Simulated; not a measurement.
# Magnetic order in a calculation of EuCuSeO

EuCuSeO in the tetragonal space group P4/nmm. Collinear spins, LDA+U. Arrows show the moments; their direction in space is only a way to draw them. Other atoms are drawn small. Thin lines mark a cell that repeats in the calculation.

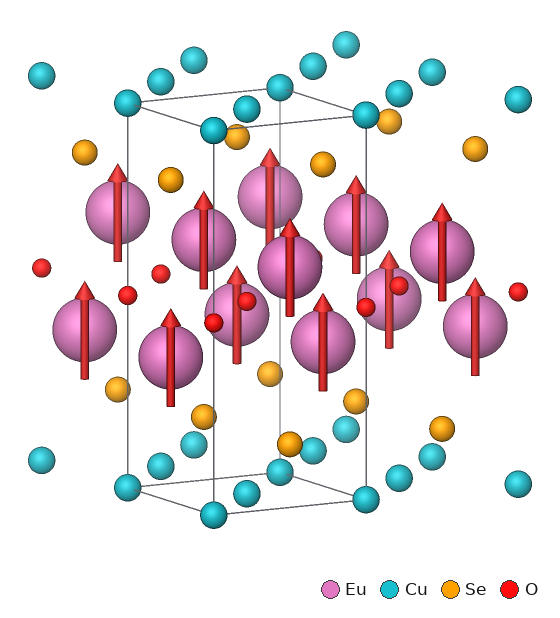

The Eu atoms carry 6.11 μB each, as the program attributes them to the atoms. All Eu moments point the same way: the order is ferromagnetic. Whether this order is the lowest in energy takes runs of other orders to tell.

Cost of the run (SCF, LDA+U, spin-polarised, EuCuSeO, 8 atoms, k-mesh 8×8×4, cutoff 420 eV): 6 min of wall time on 4 threads of Arm Neoverse V1, shared host.
